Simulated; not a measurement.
# FH₄O₂Si₂ radical: single points with varied inputs

Aim: run FH₄O₂Si₂ radical under a spread of inputs, and see what each costs and gives.

Program: an electronic-structure code, Gaussian basis. Level of theory: the settings change from run to run. These are calculated values, not measurements.

### 1 The molecule

An earlier PBE0-D4 in a triple-zeta def2 set relaxation fixed the geometry.

9 atoms, charge 0, spin multiplicity 2.

Atoms are counted from 1 here; the program's logs count them from 0.

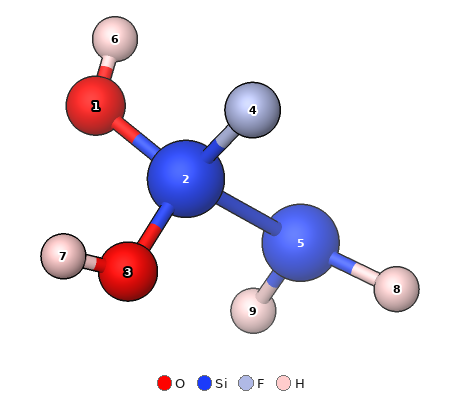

The geometry (oxygen red, silicon blue, fluorine light blue, hydrogen pink); atoms are numbered from 1 in the order of the file.

As a file:

```xyz
9

O    -0.2183    1.7401   -0.5028
Si    0.0005    0.1198   -0.5201
O     1.5685   -0.1396   -0.8556
F    -0.9296   -0.4916   -1.6686
Si   -0.6279   -0.9235    1.4525
H    -1.1160    2.0760   -0.5130
H     2.0116    0.4776   -1.4425
H    -0.7435   -2.4030    1.3821
H     0.1431   -0.5020    2.6510
```

### 2 wPBEh/ANO-RCC-VTZP

The input, in.yaml:

```yaml
crystal:
  periodic: [false, false, false]
  atoms:
    - {symbol: O, position_ang: [-0.218294, 1.740091, -0.502814]}
    - {symbol: Si, position_ang: [0.000473, 0.119840, -0.520118]}
    - {symbol: O, position_ang: [1.568529, -0.139649, -0.855568]}
    - {symbol: F, position_ang: [-0.929604, -0.491636, -1.668590]}
    - {symbol: Si, position_ang: [-0.627891, -0.923519, 1.452519]}
    - {symbol: H, position_ang: [-1.115964, 2.075995, -0.512982]}
    - {symbol: H, position_ang: [2.011631, 0.477586, -1.442545]}
    - {symbol: H, position_ang: [-0.743465, -2.403009, 1.382145]}
    - {symbol: H, position_ang: [0.143084, -0.502000, 2.650954]}
basis:
  gaussian: {orbitals: ANO-RCC-VTZP}
magnetization: {spin_polarized: true, initial_magnetization: 1}
hamiltonian: {xc: {name: wPBEh}}
output: {forces: true}
```

The run is started by

```bash
$ dft run in.yaml --threads 2 --pin off --events-out ev --progress --plain --max-ram 20480MiB --backend cpu
```

The program printed:

```text
Functional definition: wPBEh
  name "wPBEh"
  cite "Heyd, Scuseria & Ernzerhof, J. Chem. Phys. 118, 8207 (2003) doi:10.1063/1.1564060"
  cite "Krukau, Vydrov, Izmaylov & Scuseria, J. Chem. Phys. 125, 224106 (2006) doi:10.1063/1.2404663"
  cite "Heyd & Scuseria, J. Chem. Phys. 120, 7274 (2004) doi:10.1063/1.1668634"
  cite "Ernzerhof & Perdew, J. Chem. Phys. 109, 3313 (1998) doi:10.1063/1.476928"
  cite "Perdew, Burke & Ernzerhof, Phys. Rev. Lett. 77, 3865 (1996) doi:10.1103/PhysRevLett.77.3865"
  parent pbe
  parameter a = 0.25
  parameter omega = 0.11/bohr
  exchange = wpbe_x - a*pbe_x_sr(omega) + a*exact_x_sr(omega)
  correlation = pbe_c
1595 factors; their error is unknown
119 factors; integrals over basis functions are off by at most 1.6e-6 eV
mean field evaluation 1: about -22655.2291 eV, gradient 5.6e1 eV
mean field evaluation 2: about -22627.5865 eV, gradient 9.9e1 eV
mean field evaluation 4: about -22664.7656 eV, gradient 6.5e0 eV
mean field evaluation 8: about -22664.8885 eV, gradient 3.2e-1 eV
mean field evaluation 16: about -22665.0708 eV, gradient 1.7e-3 eV
mean field -22665.07084950 eV, -832.9259907823 hartree, gradient 3.8e-5 eV, S^2 0.754706; 0 other end points of the search recorded, 0 dependent functions left out
the calculation of the forces begins
reference -22665.07092063 eV, -832.9259933962 hartree; 29, 28 occupied and 185, 186 virtual orbitals, 1595 factors
Total energy: -22665.07092063 eV, -832.9259933962 hartree
Relativity: scalar
Atom 0 at    -0.218294     1.740091    -0.502814 Å, force    -0.114582     0.193036    -0.020174 eV/Å
Atom 1 at     0.000473     0.119840    -0.520118 Å, force    -0.027057    -0.065467     0.252343 eV/Å
Atom 2 at     1.568529    -0.139649    -0.855568 Å, force     0.212366     0.048761    -0.122680 eV/Å
Atom 3 at    -0.929604    -0.491636    -1.668590 Å, force    -0.127107    -0.084556    -0.189361 eV/Å
Atom 4 at    -0.627891    -0.923519     1.452519 Å, force    -0.013182    -0.011869     0.026679 eV/Å
Atom 5 at    -1.115964     2.075995    -0.512982 Å, force     0.092218    -0.016634     0.001128 eV/Å
Atom 6 at     2.011631     0.477586    -1.442545 Å, force    -0.026973    -0.062141     0.055479 eV/Å
Atom 7 at    -0.743465    -2.403009     1.382145 Å, force     0.003019     0.000822    -0.001040 eV/Å
Atom 8 at     0.143084    -0.502000     2.650954 Å, force     0.001298    -0.001953    -0.002374 eV/Å
Dipole moment:    -0.085924     0.273327     0.049208 e Å
```

Run time: 32 s. Hardware: 2 threads, shared host; peak memory 1 GiB.

Largest force 0.262 eV/Å, dipole 1.40 D, ⟨S²⟩ 0.755.

### 3 rPW86-PBE/aug-cc-pVTZ

Options: D3(BJ) with three-body dispersion.

in.yaml: that of step 2 with these lines changed.

```diff
@@ -13,5 +13,5 @@
 basis:
-  gaussian: {orbitals: ANO-RCC-VTZP}
+  gaussian: {orbitals: aug-cc-pVTZ}
 magnetization: {spin_polarized: true, initial_magnetization: 1}
-hamiltonian: {xc: {name: wPBEh}}
+hamiltonian: {xc: {name: rPW86-PBE}, dispersion: d3bjatm}
 output: {forces: true}
```

The command is unchanged.

The program printed:

```text
Functional definition: rPW86-PBE
  name "rPW86-PBE"
  cite "Murray, Lee & Langreth, J. Chem. Theory Comput. 5, 2754 (2009) doi:10.1021/ct900365q"
  cite "Perdew, Burke & Ernzerhof, Phys. Rev. Lett. 77, 3865 (1996) doi:10.1103/PhysRevLett.77.3865"
  parent pbe
  exchange = rpw86_x
  correlation = pbe_c
1568 factors; their error is unknown
mean field evaluation 1: about -22651.1330 eV, gradient 7.0e1 eV
mean field evaluation 2: about -22557.5166 eV, gradient 1.6e2 eV
mean field evaluation 4: about -22665.2649 eV, gradient 1.5e1 eV
mean field evaluation 8: about -22666.0107 eV, gradient 1.3e-1 eV
mean field evaluation 16: about -22665.9848 eV, gradient 2.5e-3 eV
mean field -22665.98481308 eV, -832.9595783244 hartree, gradient 1.0e-5 eV, S^2 0.753574; 0 other end points of the search recorded, 0 dependent functions left out
the calculation of the forces begins
reference -22665.98498849 eV, -832.9595847704 hartree; 29, 28 occupied and 301, 302 virtual orbitals, 1568 factors
Total energy: -22666.18072755 eV, -832.9667780484 hartree
Atom 0 at    -0.218294     1.740091    -0.502814 Å, force     0.246433     0.849682     0.026510 eV/Å
Atom 1 at     0.000473     0.119840    -0.520118 Å, force    -0.127011    -0.289068     0.857996 eV/Å
Atom 2 at     1.568529    -0.139649    -0.855568 Å, force     0.779998    -0.427163     0.053211 eV/Å
Atom 3 at    -0.929604    -0.491636    -1.668590 Å, force    -0.708019    -0.489789    -0.865354 eV/Å
Atom 4 at    -0.627891    -0.923519     1.452519 Å, force    -0.096604    -0.007981     0.078923 eV/Å
Atom 5 at    -1.115964     2.075995    -0.512982 Å, force    -0.396723     0.194309     0.001205 eV/Å
Atom 6 at     2.011631     0.477586    -1.442545 Å, force     0.251459     0.271450    -0.267176 eV/Å
Atom 7 at    -0.743465    -2.403009     1.382145 Å, force    -0.010936    -0.129193     0.007049 eV/Å
Atom 8 at     0.143084    -0.502000     2.650954 Å, force     0.061404     0.027754     0.107634 eV/Å
Dipole moment:    -0.079562     0.268103     0.039298 e Å
```

It took 53 s on 2 threads, shared host; peak memory 0.82 GiB.

Largest force 1.221 eV/Å, dipole 1.36 D, ⟨S²⟩ 0.754.

### 4 wPBEh/6-31G

Options: charge +1, multiplicity 1, a point charge of 1.00 e beside it.

in.yaml: that of step 3 with these lines changed.

```diff
@@ -13,5 +13,4 @@
 basis:
-  gaussian: {orbitals: aug-cc-pVTZ}
-magnetization: {spin_polarized: true, initial_magnetization: 1}
-hamiltonian: {xc: {name: rPW86-PBE}, dispersion: d3bjatm}
-output: {forces: true}
+  gaussian: {orbitals: 6-31G, point_charges: [{charge: 1.00, position_ang: [5.554, 0.587, 0.831]}]}
+total_charge: 1
+hamiltonian: {xc: {name: wPBEh}}
```

Launched as before.

The program printed:

```text
Functional definition: wPBEh
  name "wPBEh"
  cite "Heyd, Scuseria & Ernzerhof, J. Chem. Phys. 118, 8207 (2003) doi:10.1063/1.1564060"
  cite "Krukau, Vydrov, Izmaylov & Scuseria, J. Chem. Phys. 125, 224106 (2006) doi:10.1063/1.2404663"
  cite "Heyd & Scuseria, J. Chem. Phys. 120, 7274 (2004) doi:10.1063/1.1668634"
  cite "Ernzerhof & Perdew, J. Chem. Phys. 109, 3313 (1998) doi:10.1063/1.476928"
  cite "Perdew, Burke & Ernzerhof, Phys. Rev. Lett. 77, 3865 (1996) doi:10.1103/PhysRevLett.77.3865"
  parent pbe
  parameter a = 0.25
  parameter omega = 0.11/bohr
  exchange = wpbe_x - a*pbe_x_sr(omega) + a*exact_x_sr(omega)
  correlation = pbe_c
633 factors; integrals over basis functions are off by at most 2.7e-4 eV
112 factors; integrals over basis functions are off by at most 4.2e-7 eV
mean field evaluation 1: about -22586.4627 eV, gradient 1.0e2 eV
mean field evaluation 2: about -22470.8621 eV, gradient 2.2e2 eV
mean field evaluation 4: about -22604.3459 eV, gradient 2.2e1 eV
mean field evaluation 8: about -22605.2963 eV, gradient 1.1e0 eV
mean field evaluation 16: about -22605.2997 eV, gradient 7.4e-5 eV
mean field -22605.29973762 eV, -830.7294429351 hartree, gradient 7.4e-5 eV, S^2 0.000000; 0 other end points of the search recorded, 0 dependent functions left out
reference -22605.29977727 eV, -830.7294443921 hartree; 28, 28 occupied and 33, 33 virtual orbitals, 633 factors
Total energy: -22605.29977727 eV, -830.7294443921 hartree
```

It took 2 s on 2 threads, shared host.

### 5 B97/def2-SVP

Options: restricted open-shell orbitals.

in.yaml: that of step 4 with these lines changed.

```diff
@@ -13,4 +13,5 @@
 basis:
-  gaussian: {orbitals: 6-31G, point_charges: [{charge: 1.00, position_ang: [5.554, 0.587, 0.831]}]}
-total_charge: 1
-hamiltonian: {xc: {name: wPBEh}}
+  gaussian: {orbitals: def2-SVP}
+magnetization: {spin_polarized: false, initial_magnetization: 1}
+hamiltonian: {xc: {name: B97}}
+output: {forces: true}
```

Launched as before.

The program printed:

```text
Functional definition: B97
  name "B97"
  cite "Becke, J. Chem. Phys. 107, 8554 (1997) doi:10.1063/1.475007"
  parameter cx = 0.1943
  parameter cx0 = 0.8094
  parameter cx1 = 0.5073
  parameter cx2 = 0.7481
  parameter css0 = 0.1737
  parameter css1 = 2.3487
  parameter css2 = -2.4868
  parameter cos0 = 0.9454
  parameter cos1 = 0.7471
  parameter cos2 = -4.5961
  exchange = spin_sum(e_x_unif_s*poly(b97_u_x, cx0, cx1, cx2)) + cx*exact_x
  correlation = spin_sum(e_c_pw_same_spin*poly(b97_u_same, css0, css1, css2))
      + integral(e_c_pw_opposite_spin*poly(b97_u_opposite, cos0, cos1, cos2))
926 factors; integrals over basis functions are off by at most 1.1e-3 eV
mean field evaluation 1: about -22610.9117 eV, gradient 7.0e1 eV
mean field evaluation 2: about -22610.9733 eV, gradient 7.0e1 eV
mean field evaluation 4: about -22617.8181 eV, gradient 2.1e1 eV
mean field evaluation 8: about -22619.0947 eV, gradient 5.3e-1 eV
mean field evaluation 16: about -22619.1024 eV, gradient 6.6e-4 eV
mean field -22619.10241943 eV, -831.2366821356 hartree, gradient 3.7e-5 eV, S^2 0.750000; 0 other end points of the search recorded, 0 dependent functions left out
the calculation of the forces begins
reference -22619.10244388 eV, -831.2366830341 hartree; 29, 28 occupied and 69, 70 virtual orbitals, 926 factors
Total energy: -22619.10244388 eV, -831.2366830341 hartree
Atom 0 at    -0.218294     1.740091    -0.502814 Å, force     0.077670     0.748095     0.019058 eV/Å
Atom 1 at     0.000473     0.119840    -0.520118 Å, force     0.057606    -0.151259     0.891652 eV/Å
Atom 2 at     1.568529    -0.139649    -0.855568 Å, force     0.747404    -0.331251    -0.006390 eV/Å
Atom 3 at    -0.929604    -0.491636    -1.668590 Å, force    -0.726813    -0.481743    -0.875210 eV/Å
Atom 4 at    -0.627891    -0.923519     1.452519 Å, force    -0.126695     0.038781     0.006856 eV/Å
Atom 5 at    -1.115964     2.075995    -0.512982 Å, force    -0.233533     0.127067     0.004789 eV/Å
Atom 6 at     2.011631     0.477586    -1.442545 Å, force     0.123306     0.164111    -0.163941 eV/Å
Atom 7 at    -0.743465    -2.403009     1.382145 Å, force     0.002406    -0.144666     0.004542 eV/Å
Atom 8 at     0.143084    -0.502000     2.650954 Å, force     0.078648     0.030863     0.118644 eV/Å
Dipole moment:    -0.080619     0.328946    -0.024203 e Å
```

Run time: 13 s. Hardware: 2 threads, shared host.

Largest force 1.235 eV/Å, dipole 1.63 D.

### 6 r2SCAN50/cc-pVTZ

Options: D4 dispersion.

in.yaml: that of step 5 with these lines changed.

```diff
@@ -13,5 +13,5 @@
 basis:
-  gaussian: {orbitals: def2-SVP}
-magnetization: {spin_polarized: false, initial_magnetization: 1}
-hamiltonian: {xc: {name: B97}}
+  gaussian: {orbitals: cc-pVTZ}
+magnetization: {spin_polarized: true, initial_magnetization: 1}
+hamiltonian: {xc: {name: r2SCAN50}, dispersion: d4}
 output: {forces: true}
```

Launched as before.

The program printed:

```text
Functional definition: r2SCAN50
  name "r2SCAN50"
  cite "Bursch, Neugebauer, Ehlert & Grimme, J. Chem. Phys. 156, 134105 (2022) doi:10.1063/5.0086040"
  cite "Furness, Kaplan, Ning, Perdew & Sun, J. Phys. Chem. Lett. 11, 8208 (2020) doi:10.1021/acs.jpclett.0c02405"
  cite "Furness, Kaplan, Ning, Perdew & Sun, J. Phys. Chem. Lett. 11, 9248 (2020) doi:10.1021/acs.jpclett.0c03077"
  parent r2scan
  parameter a = 0.5
  parameter k0 = 0.174
  parameter k1 = 0.065
  parameter a1 = 4.9479
  exchange = (1 - a)*r2scan_x(k0 = k0, k1 = k1, a1 = a1) + a*exact_x
  correlation = r2scan_c
1423 factors; their error is unknown
mean field evaluation 1: about -22625.1362 eV, gradient 4.4e1 eV
mean field evaluation 2: about -22624.4369 eV, gradient 4.7e1 eV
mean field evaluation 4: about -22631.2095 eV, gradient 1.4e0 eV
mean field evaluation 8: about -22631.2171 eV, gradient 3.9e-2 eV
mean field evaluation 16: about -22631.4037 eV, gradient 1.5e-4 eV
mean field -22631.40374740 eV, -831.6887476007 hartree, gradient 6.9e-5 eV, S^2 0.757066; 0 other end points of the search recorded, 0 dependent functions left out
the calculation of the forces begins
reference -22631.40375545 eV, -831.6887478964 hartree; 29, 28 occupied and 185, 186 virtual orbitals, 1423 factors
Total energy: -22631.47238402 eV, -831.6912699498 hartree
Atom 0 at    -0.218294     1.740091    -0.502814 Å, force    -0.584529    -0.210095    -0.048932 eV/Å
Atom 1 at     0.000473     0.119840    -0.520118 Å, force     0.069989     0.119888    -0.246489 eV/Å
Atom 2 at     1.568529    -0.139649    -0.855568 Å, force    -0.095822     0.503222    -0.357628 eV/Å
Atom 3 at    -0.929604    -0.491636    -1.668590 Å, force     0.288877     0.210714     0.311985 eV/Å
Atom 4 at    -0.627891    -0.923519     1.452519 Å, force     0.077455    -0.088374     0.073171 eV/Å
Atom 5 at    -1.115964     2.075995    -0.512982 Å, force     0.633237    -0.234296     0.006061 eV/Å
Atom 6 at     2.011631     0.477586    -1.442545 Å, force    -0.322714    -0.431945     0.409609 eV/Å
Atom 7 at    -0.743465    -2.403009     1.382145 Å, force     0.019787     0.179131     0.000490 eV/Å
Atom 8 at     0.143084    -0.502000     2.650954 Å, force    -0.086280    -0.048246    -0.148266 eV/Å
Dipole moment:    -0.091765     0.298395     0.032543 e Å
```

Wall time 22 s (2 threads, shared host).

Largest force 0.677 eV/Å, dipole 1.51 D, ⟨S²⟩ 0.757.

### 7 PBE0-DH/aug-cc-pVTZ

Set apart from the defaults: atoms shaken by 0.03 Å, a grid of angular degree 11, high accuracy.

The input, in.yaml:

```yaml
crystal:
  periodic: [false, false, false]
  atoms:
    - {symbol: O, position_ang: [-0.206080, 1.768232, -0.503787]}
    - {symbol: Si, position_ang: [0.012038, 0.083690, -0.466375]}
    - {symbol: O, position_ang: [1.500230, -0.132428, -0.840535]}
    - {symbol: F, position_ang: [-0.967223, -0.541681, -1.678043]}
    - {symbol: Si, position_ang: [-0.672348, -0.896539, 1.476256]}
    - {symbol: H, position_ang: [-1.110613, 2.068861, -0.528006]}
    - {symbol: H, position_ang: [2.013350, 0.486483, -1.438104]}
    - {symbol: H, position_ang: [-0.749502, -2.372998, 1.377002]}
    - {symbol: H, position_ang: [0.139553, -0.487303, 2.628061]}
basis:
  gaussian: {orbitals: aug-cc-pVTZ, final_grid: {core_spheres: 5, valence_spheres: 4, degree: 11}}
magnetization: {spin_polarized: true, initial_magnetization: 1}
hamiltonian: {xc: {name: PBE0-DH}}
accuracy: high
output: {forces: true}
```

Same command.

The program printed:

```text
Functional definition: PBE0-DH
  name "PBE0-DH"
  cite "Brémond & Adamo, J. Chem. Phys. 135, 024106 (2011) doi:10.1063/1.3604569"
  cite "Perdew, Burke & Ernzerhof, Phys. Rev. Lett. 77, 3865 (1996) doi:10.1103/PhysRevLett.77.3865"
  parameter a = 1/2
  parameter c = 1/8
  exchange = (1 - a)*pbe_x + a*exact_x
  correlation = (1 - c)*pbe_c + c*(mp2_os + mp2_ss)
5131 factors; integrals over basis functions are off by at most 3.8e-9 eV
mean field evaluation 1: about -22611.8493 eV, gradient 4.8e1 eV
mean field evaluation 2: about -22611.9982 eV, gradient 4.8e1 eV
mean field evaluation 4: about -22619.1412 eV, gradient 2.7e0 eV
mean field evaluation 8: about -22619.1879 eV, gradient 3.5e-1 eV
mean field evaluation 16: about -22619.1891 eV, gradient 9.4e-4 eV
mean field evaluation 32: about -22619.1891 eV, gradient 2.6e-8 eV
mean field -22619.18906275 eV, -831.2398662191 hartree, gradient 9.3e-9 eV, S^2 0.755508; 0 other end points of the search recorded, 0 dependent functions left out
13 core orbitals not correlated: weight in the atoms' cores, before any rotation towards them, 1.000 or more for the frozen orbitals, at most 0.000 for the correlated occupied ones
reference -22619.18906758 eV, -831.2398663966 hartree; 16, 15 occupied and 301, 302 virtual orbitals, 5131 factors
second order -32.15801198 eV of doubles, -0.00000000 eV of singles
the calculation of the forces begins
Total energy: -22623.20881908 eV, -831.3875895395 hartree
Atom 0 at    -0.206080     1.768232    -0.503787 Å, force     0.152560    -1.567672     0.094001 eV/Å
Atom 1 at     0.012038     0.083690    -0.466375 Å, force    -3.927040     1.779372    -1.478195 eV/Å
Atom 2 at     1.500230    -0.132428    -0.840535 Å, force     4.181589     0.722447    -1.844970 eV/Å
Atom 3 at    -0.967223    -0.541681    -1.678043 Å, force     1.037789     0.700904     1.482247 eV/Å
Atom 4 at    -0.672348    -0.896539     1.476256 Å, force    -0.104766    -0.330609     0.063791 eV/Å
Atom 5 at    -1.110613     2.068861    -0.528006 Å, force    -0.076486     0.013802    -0.003610 eV/Å
Atom 6 at     2.013350     0.486483    -1.438104 Å, force    -1.311716    -1.377264     1.361389 eV/Å
Atom 7 at    -0.749502    -2.372998     1.377002 Å, force    -0.062374    -0.027310     0.038137 eV/Å
Atom 8 at     0.139553    -0.487303     2.628061 Å, force     0.110445     0.086330     0.287212 eV/Å
Dipole moment:     0.041132     0.185627     0.170394 e Å
```

It took 5.3 min on 2 threads, shared host; peak memory 4 GiB.

Largest force 4.627 eV/Å, dipole 1.23 D, ⟨S²⟩ 0.756.

### 8 r2SCAN0/aug-cc-pVDZ

Options: multiplicity 4, atoms shaken by 0.03 Å.

The input, in.yaml:

```yaml
crystal:
  periodic: [false, false, false]
  atoms:
    - {symbol: O, position_ang: [-0.215096, 1.754873, -0.503129]}
    - {symbol: Si, position_ang: [-0.021569, 0.059161, -0.520933]}
    - {symbol: O, position_ang: [1.596170, -0.166677, -0.843766]}
    - {symbol: F, position_ang: [-0.949616, -0.555902, -1.670683]}
    - {symbol: Si, position_ang: [-0.654214, -0.864185, 1.482902]}
    - {symbol: H, position_ang: [-1.120377, 2.074620, -0.518891]}
    - {symbol: H, position_ang: [2.000235, 0.494125, -1.433952]}
    - {symbol: H, position_ang: [-0.761555, -2.407735, 1.362586]}
    - {symbol: H, position_ang: [0.195022, -0.466819, 2.652752]}
basis:
  gaussian: {orbitals: aug-cc-pVDZ}
magnetization: {spin_polarized: true, initial_magnetization: 3}
hamiltonian: {xc: {name: r2SCAN0}}
output: {forces: true}
```

The command is unchanged.

The program printed:

```text
Functional definition: r2SCAN0
  name "r2SCAN0"
  cite "Bursch, Neugebauer, Ehlert & Grimme, J. Chem. Phys. 156, 134105 (2022) doi:10.1063/5.0086040"
  cite "Furness, Kaplan, Ning, Perdew & Sun, J. Phys. Chem. Lett. 11, 8208 (2020) doi:10.1021/acs.jpclett.0c02405"
  cite "Furness, Kaplan, Ning, Perdew & Sun, J. Phys. Chem. Lett. 11, 9248 (2020) doi:10.1021/acs.jpclett.0c03077"
  parent r2scan
  parameter a = 0.25
  parameter k0 = 0.174
  parameter k1 = 0.065
  parameter a1 = 4.9479
  exchange = (1 - a)*r2scan_x(k0 = k0, k1 = k1, a1 = a1) + a*exact_x
  correlation = r2scan_c
1539 factors; integrals over basis functions are off by at most 7.8e-4 eV
mean field evaluation 1: about -22612.6807 eV, gradient 5.1e1 eV
mean field evaluation 2: about -22561.0190 eV, gradient 1.1e2 eV
mean field evaluation 4: about -22621.9240 eV, gradient 1.2e1 eV
mean field evaluation 8: about -22622.8232 eV, gradient 1.0e0 eV
mean field evaluation 16: about -22623.0038 eV, gradient 1.1e-1 eV
mean field evaluation 32: about -22623.0063 eV, gradient 2.6e-4 eV
mean field -22623.00629073 eV, -831.3801467599 hartree, gradient 2.2e-5 eV, S^2 3.763049; 6 other end points of the search recorded, 0 dependent functions left out
the calculation of the forces begins
reference -22623.00633267 eV, -831.3801483011 hartree; 30, 27 occupied and 129, 132 virtual orbitals, 1539 factors
Total energy: -22623.00633267 eV, -831.3801483011 hartree
Atom 0 at    -0.215096     1.754873    -0.503129 Å, force    -0.259797    -0.707422    -0.401165 eV/Å
Atom 1 at    -0.021569     0.059161    -0.520933 Å, force     1.731484     1.072701     0.202975 eV/Å
Atom 2 at     1.596170    -0.166677    -0.843766 Å, force     0.049427     0.149652    -0.488173 eV/Å
Atom 3 at    -0.949616    -0.555902    -1.670683 Å, force    -0.821639     0.082583    -0.861918 eV/Å
Atom 4 at    -0.654214    -0.864185     1.482902 Å, force    -0.346913     0.938416     0.861584 eV/Å
Atom 5 at    -1.120377     2.074620    -0.518891 Å, force    -0.135809     0.112930    -0.001903 eV/Å
Atom 6 at     2.000235     0.494125    -1.433952 Å, force    -0.365719    -0.376920     0.634155 eV/Å
Atom 7 at    -0.761555    -2.407735     1.362586 Å, force     0.159530    -1.051827     0.009642 eV/Å
Atom 8 at     0.195022    -0.466819     2.652752 Å, force    -0.010565    -0.220114     0.044803 eV/Å
Dipole moment:    -0.108754     0.269558    -0.050440 e Å
```

Wall time 42 s (2 threads, shared host).

Largest force 2.047 eV/Å, dipole 1.42 D, ⟨S²⟩ 3.763.

[end of part 1 of 2]
